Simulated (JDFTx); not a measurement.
## Wannier calculation of Co

Co (P-1, 1 atom in the cell), computed with Kohn-Sham DFT of a periodic cell, PBEsol with D3(BJ), PseudoDojo-SR-PBEsol-0.4-stringent, no spin polarisation (JDFTx 1.7.0 (patched build)).

The structure derives from a Materials Project entry.

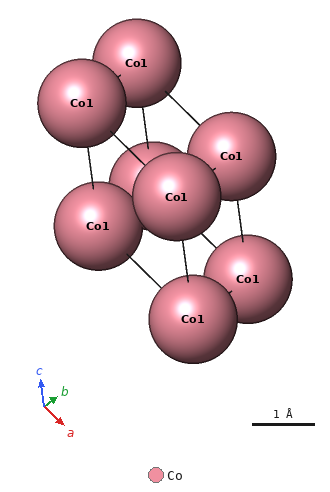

Fig. 1: The input geometry (spheres-only view of the cell of the calculation, seen slightly off an axis; atoms are numbered from 1 in the order of the input). An atom can appear more than once, as a periodic image.

### Input
```
lattice \
   -2.6731583879     2.7268375324     2.6669130320 \
    2.6322175659    -2.5986137000     2.5923683442 \
    2.6307963407     2.6508716005    -2.5971924559
coords-type Lattice
ion Co     0.0000000000     0.0000000000     0.0000000000 1

ion-species pseudo/Co.upf
elec-cutoff 53
elec-ex-corr gga-PBEsol
van-der-waals D3BJ
kpoint-folding 5 5 5
elec-smearing Fermi 0.0018374661
elec-n-bands 25
forces-output-coords Cartesian

wannier-initial-state run.$VAR
wannier-dump-name wannier.$VAR
wannier localizationMeasure FiniteDifference addAtomicOrbitals yes ignorePtillGroup 12 projectionThresholds 0.05 0.95 saveWfnsRealSpace no
wannier-minimize nIterations 1000 energyDiffThreshold 1e-6
```

Run on 1 thread of Arm Neoverse V2, 24 GiB of memory available, shared host.

Launch command:
```bash
wannier -c 1 -i wannier.in -o wannier.out
```

### Output
```
*************** JDFTx 1.7.0 (patched build) ***************

Input parsed successfully to the following command list (including defaults):
[... the input with its defaults ...]

---------- Setting up symmetries ----------

Found 2 point-group symmetries of the bravais lattice
Found 2 space-group symmetries with basis
Applied RMS atom displacement 0 bohrs to make symmetries exact.

---------- Initializing the Grid ----------
R =
[     -2.67316      2.72684      2.66691  ]
[      2.63222     -2.59861      2.59237  ]
[       2.6308      2.65087     -2.59719  ]
unit cell volume = 74.4083
G =
[ -0.0103809      1.195    1.18212  ]
[    1.15317 -0.00619789    1.17794  ]
[    1.16649    1.20414 -0.0195165  ]
Minimum fftbox size, Smin = [  32  32  32  ]
Chosen fftbox size, S = [  32  32  32  ]

---------- Exchange Correlation functional ----------
Initalized PBEsol GGA exchange.
Initalized PBEsol GGA correlation.

---------- Setting up pseudopotentials ----------
Width of ionic core gaussian charges (only for fluid interactions / plotting) set to 0

Reading pseudopotential file 'pseudo/Co.upf':
  'Co' pseudopotential, 'PBESOL' functional
  Generated using ONCVPSP code by D. R. Hamann
  17 valence electrons, 4 orbitals, 6 projectors, 1001 radial grid points, with lMax = 2
    3S    l: 0   occupation:  2.0   eigenvalue: -3.753490
    3P    l: 1   occupation:  6.0   eigenvalue: -2.407467
    3D    l: 2   occupation:  7.0   eigenvalue: -0.302441
    4S    l: 0   occupation:  2.0   eigenvalue: -0.201732
  Core radius for overlap checks: 1.51 bohrs.

Initialized 1 species with 1 total atoms.

Folded 1 k-points by 5x5x5 to 125 k-points.

---------- Setting up k-points, bands, fillings ----------
Reduced to 63 k-points under symmetry.
Computing the number of bands and number of electrons
Reading initial fillings from 'run.fillings'.
nElectrons:  17.000000   nBands: 25   nStates: 63

----- Setting up reduced wavefunction bases (one per k-point) -----
average nbasis = 1371.384 , ideal nbasis = 1371.290

Initializing DFT-D3(BJ) calculator:
	Parameters set for gga-PBEsol functional
	s6:  1.000  s8:  2.949
	a1:  0.447  a2:  6.174
	Per-atom parameters loaded for:
	Co:  sqrtQ[a0]:  5.414  Rcov[a0]:  1.890  CN: [ 0.00 1.71 2.93 7.78 ]

---------- Setting up ewald sum ----------
Optimum gaussian width for ewald sums = 1.655791 bohr.
Real space sum over 2197 unit cells with max indices [  6  6  6  ]
Reciprocal space sum over 2197 terms with max indices [  6  6  6  ]

Computing DFT-D3 correction:
# coordination-number Co 8.615
# diagonal-C6 Co 118.29
EvdW_6 =   -0.004654
EvdW_8 =   -0.009107

---------- Allocating electronic variables ----------
Reading eigenvalues from 'run.eigenvals'.
Initializing wave functions:  reading from 'run.wfns'

----- Initializing Supercell corresponding to k-point mesh -----
Lattice vector linear combinations in supercell:
[   5   0   0  ]
[   0   5   0  ]
[   0   0   5  ]
Supercell lattice vectors:
[  -13.3658  13.6342  13.3346  ]
[  13.1611  -12.9931  12.9618  ]
[  13.154  13.2544  -12.986  ]

---------- Initializing Wannier Function solver ----------

Adding atomic orbitals as trial orbitals (ignoring semicore orbitals):
  Added 6 orbitals each for 1 Co atoms.
  Ignored 1 semicore bands overall.
  Ignored 3 outer-p bands overall.

---------- Initializing supercell grid for Wannier functions ----------
Setting up finite difference formula on k-mesh ... found a 12 neighbour formula.
nbasis = 2279 for k = [   0.000   0.000   0.000  ]

Computing initial overlaps ... done.
WannierMinimize: Iter:   0  Omega:  1.691172506161866e+01  |grad|_K:  2.214e-01
WannierMinimize: Iter:   1  Omega:  1.687188339908381e+01  |grad|_K:  1.494e-01  alpha:  1.000e+00  linmin: -9.265e-01
WannierMinimize: Iter:   2  Omega:  1.682228492147214e+01  |grad|_K:  6.350e-02  alpha:  1.000e+00  linmin: -1.707e-01
WannierMinimize: Iter:   3  Omega:  1.681666861545992e+01  |grad|_K:  8.004e-02  alpha:  1.000e+00  linmin:  2.073e-01
WannierMinimize: Iter:   4  Omega:  1.681204173943066e+01  |grad|_K:  3.310e-02  alpha:  1.000e+00  linmin: -6.819e-01
WannierMinimize: Iter:   5  Omega:  1.680994719608751e+01  |grad|_K:  2.457e-02  alpha:  1.000e+00  linmin: -3.916e-01
WannierMinimize: Iter:   6  Omega:  1.680875099788106e+01  |grad|_K:  1.590e-02  alpha:  1.000e+00  linmin: -2.778e-01
WannierMinimize: Iter:   7  Omega:  1.680854014590538e+01  |grad|_K:  1.407e-02  alpha:  4.441e-01  linmin:  6.798e-07
WannierMinimize: Iter:   8  Omega:  1.680838429342241e+01  |grad|_K:  4.261e-03  alpha:  1.000e+00  linmin: -2.419e-01
WannierMinimize: Iter:   9  Omega:  1.680835521764300e+01  |grad|_K:  3.386e-03  alpha:  1.000e+00  linmin: -5.962e-01
WannierMinimize: Iter:  10  Omega:  1.680831303816462e+01  |grad|_K:  3.973e-03  alpha:  1.000e+00  linmin: -2.468e-01
WannierMinimize: Iter:  11  Omega:  1.680826462163235e+01  |grad|_K:  6.398e-03  alpha:  1.000e+00  linmin: -5.929e-02
WannierMinimize: Iter:  12  Omega:  1.680820008811694e+01  |grad|_K:  5.149e-03  alpha:  1.000e+00  linmin: -2.250e-01
WannierMinimize: Iter:  13  Omega:  1.680812553180225e+01  |grad|_K:  6.921e-03  alpha:  1.000e+00  linmin:  3.612e-02
WannierMinimize: Iter:  14  Omega:  1.680810144307511e+01  |grad|_K:  5.849e-03  alpha:  1.000e+00  linmin:  2.638e-01
WannierMinimize: Iter:  15  Omega:  1.680808369836166e+01  |grad|_K:  2.563e-03  alpha:  1.000e+00  linmin: -2.253e-02
WannierMinimize: Iter:  16  Omega:  1.680808051936746e+01  |grad|_K:  1.589e-03  alpha:  1.000e+00  linmin:  5.372e-02
WannierMinimize: Iter:  17  Omega:  1.680807844380417e+01  |grad|_K:  1.211e-03  alpha:  1.000e+00  linmin: -4.373e-01
WannierMinimize: Iter:  18  Omega:  1.680807357795490e+01  |grad|_K:  1.051e-03  alpha:  1.000e+00  linmin: -1.949e-01
WannierMinimize: Iter:  19  Omega:  1.680807005580960e+01  |grad|_K:  1.060e-03  alpha:  1.000e+00  linmin: -2.659e-01
WannierMinimize: Iter:  20  Omega:  1.680806826135775e+01  |grad|_K:  1.411e-03  alpha:  4.086e-01  linmin:  4.692e-09
WannierMinimize: Iter:  21  Omega:  1.680806622797581e+01  |grad|_K:  7.317e-04  alpha:  1.000e+00  linmin: -1.257e-01
WannierMinimize: Iter:  22  Omega:  1.680806541782017e+01  |grad|_K:  7.691e-04  alpha:  1.000e+00  linmin: -1.279e-01
WannierMinimize: Iter:  23  Omega:  1.680806438522320e+01  |grad|_K:  6.684e-04  alpha:  1.000e+00  linmin: -3.016e-01
WannierMinimize: Iter:  24  Omega:  1.680806276089152e+01  |grad|_K:  6.813e-04  alpha:  1.000e+00  linmin: -1.622e-01
WannierMinimize: Iter:  25  Omega:  1.680806221516872e+01  |grad|_K:  8.640e-04  alpha:  3.159e-01  linmin: -5.097e-08
WannierMinimize: Iter:  26  Omega:  1.680806146713630e+01  |grad|_K:  5.408e-04  alpha:  1.000e+00  linmin: -1.644e-01
WannierMinimize: Converged (|Delta Omega|<1.000000e-06 for 2 iters).

Optimum spread:
	Omega:  1.680806146713630e+01
	OmegaI: 1.580055369104118e+01

Centers in lattice coords:
	[ -4.07552e-08 5.77184e-07 6.25596e-07 ] spread: 7.40348 bohr^2
	[ -2.32917e-10 9.24937e-09 9.44027e-09 ] spread: 1.84046 bohr^2
	[ -1.81172e-10 -4.07207e-10 1.35447e-10 ] spread: 1.84813 bohr^2
	[ 1.78814e-10 3.66205e-11 -2.43245e-10 ] spread: 1.91666 bohr^2
	[ -3.43504e-09 1.07543e-08 1.40452e-08 ] spread: 1.86133 bohr^2
	[ -5.7237e-10 1.27966e-09 1.68822e-09 ] spread: 1.93801 bohr^2
Dumping 'wannier.mlwfH' ... done. Relative discarded imaginary part: 4.358400e-07
Done!
```

### Summary

| quantity | value |
| --- | --- |
| outcome | converged |
| space group (tolerance 0.01 Å) | P-1 (2) |
| wall time | 1.3 s |
| peak memory | 0.07 GiB |

The settings depart from the standard set-up of this series, which can bear on the numbers. Points of doubt noted for this run: coarse mesh; may be a local minimum. The run has no spin polarisation, so a magnetic state may lie lower.
